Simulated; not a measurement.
# Relaxation around Y on the Mg site in MgF₂

Y on the Mg site in MgF₂, a crystal with space group P4₂/mnm: neutral, in a supercell of 72 atoms whose total spin moment was set to 1 μB. The atoms were relaxed with PBEsol.

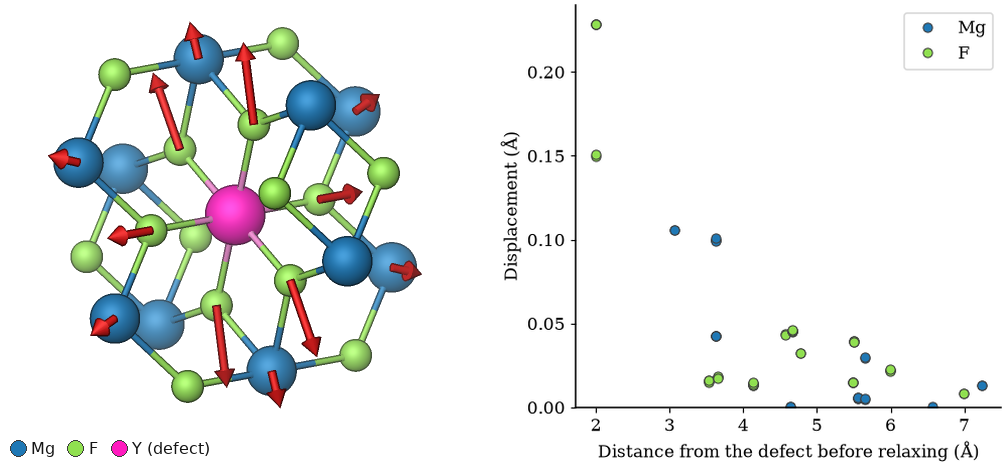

Left: the surroundings of the defect before relaxing, with arrows 7 times as long as the displacements. Right: how far each other atom moves.

The nearest neighbours of the Y atom are six F. Their distance from it grows from 2.00 to 2.18 Å on average. They don't all do so alike: afterwards they lie between 2.14 and 2.21 Å away. The largest displacement of another atom is 0.23 Å; beyond 4.6 Å, half the shortest distance between a defect and its periodic image, no atom moves by more than 0.05 Å.

Cost of the run (relaxation of atoms, PBEsol, spin-polarised, YMg23F48, 72 atoms, k-mesh 1×1×1, cutoff 420 eV): 2.4 min of wall time on 4 threads of Arm Neoverse V2, shared host.
